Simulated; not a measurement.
# TiGa seen along its three axes

TiGa, tetragonal, space group P4/mmm (No. 123), a = 2.777 Å and c = 3.919 Å. This is the relaxed structure, by PBEsol.

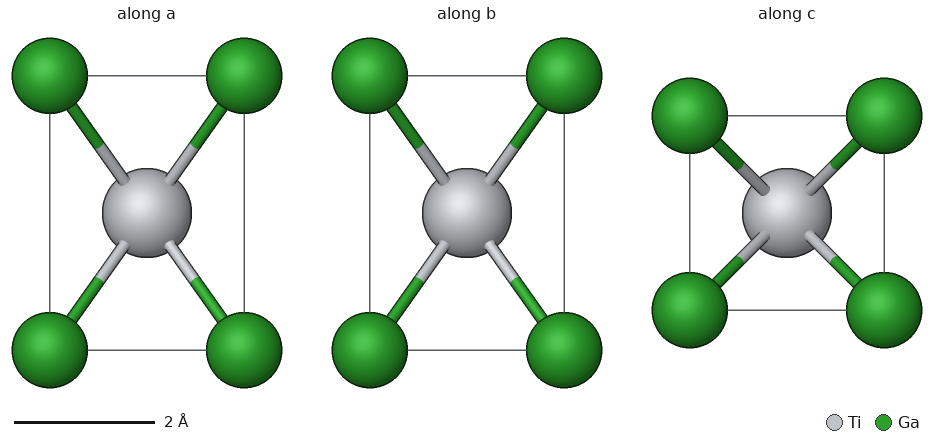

Down c the outline of the cell is a square, 2.78 Å on a side. The other two views show the cell's height c = 3.92 Å.

Atoms that lie behind one another merge in such a view: the 9 balls drawn show at 5 places down a, 5 places down b and 5 places down c.

Whether TiGa takes this structure at room conditions isn't tested here.

The run (cell relaxation, PBEsol, TiGa, 2 atoms, k-mesh 14×14×10, cutoff 420 eV) took 6.3 s on 4 threads of Arm Neoverse V2, shared host.
